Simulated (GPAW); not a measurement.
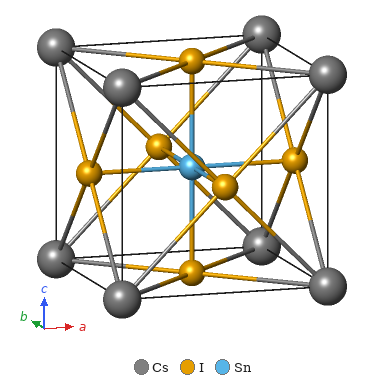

System: CsSnI₃, space group Pm-3m (No. 221). The picture shows the conventional cell.

Starting cell:
```yaml
crystal:
  lattice:
    - [6.20570, 0.00000, 0.00000]
    - [0.00000, 6.20570, 0.00000]
    - [0.00000, 0.00000, 6.20570]
  atoms:
    - { symbol: Cs, position: [0.00000, 0.00000, 0.00000] }
    - { symbol: I, position: [0.50000, 0.50000, 0.00000] }
    - { symbol: I, position: [0.50000, 0.00000, 0.50000] }
    - { symbol: I, position: [0.00000, 0.50000, 0.50000] }
    - { symbol: Sn, position: [0.50000, 0.50000, 0.50000] }
```

Computed with GPAW 26.7.0: PAW DFT in plane waves, on a grid or in atomic orbitals, no spin polarisation; energies at scaled volumes of the given cell, shape and fractions fixed, counted from the fit's minimum, third-order Birch-Murnaghan fit. Level: BP86.

- k mesh: 4×4×4
- occupations: Fermi–Dirac
- smearing width: 0.05 eV
- potentials: PAW data sets made by gpaw setup for the functional
- wave cutoff: 600 eV
- program settings: basis pw

Predict the energy and pressure against volume. The volume takes the values 44.93, 45.89, 46.84, 47.80, 48.75, 49.71, 50.66 Å³/atom.

A third-order Birch–Murnaghan fit gives V0 = 50.47 Å³/atom, B0 = 15.4 GPa and B′ = 4.0. The energy falls from 35.31 meV/atom at volume 44.93 Å³/atom to 0.03 meV/atom at 50.66 Å³/atom. The pressure falls from 2.23 GPa at volume 44.93 Å³/atom to −0.07 GPa at 50.66 Å³/atom.

```json
{"volume (Å³/atom)": "44.93", "energy (meV/atom)": "35.31", "pressure (GPa)": "2.23"}
{"volume (Å³/atom)": "45.89", "energy (meV/atom)": "23.36", "pressure (GPa)": "1.76"}
{"volume (Å³/atom)": "46.84", "energy (meV/atom)": "14.13", "pressure (GPa)": "1.32"}
{"volume (Å³/atom)": "47.80", "energy (meV/atom)": "7.40", "pressure (GPa)": "0.92"}
{"volume (Å³/atom)": "48.75", "energy (meV/atom)": "2.96", "pressure (GPa)": "0.56"}
{"volume (Å³/atom)": "49.71", "energy (meV/atom)": "0.57", "pressure (GPa)": "0.23"}
{"volume (Å³/atom)": "50.66", "energy (meV/atom)": "0.03", "pressure (GPa)": "-0.07"}
```

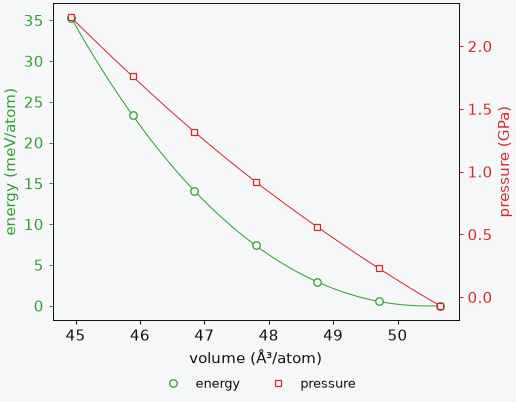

Note: the fit and the printed pressures don't fully agree, or the minimum lies near the end of the range.

Cost: the BP86 equation of state behind this (5 atoms in its input) took 5.9 min of wall time on one thread of Arm Neoverse V1. The host was shared, so the time is rough.
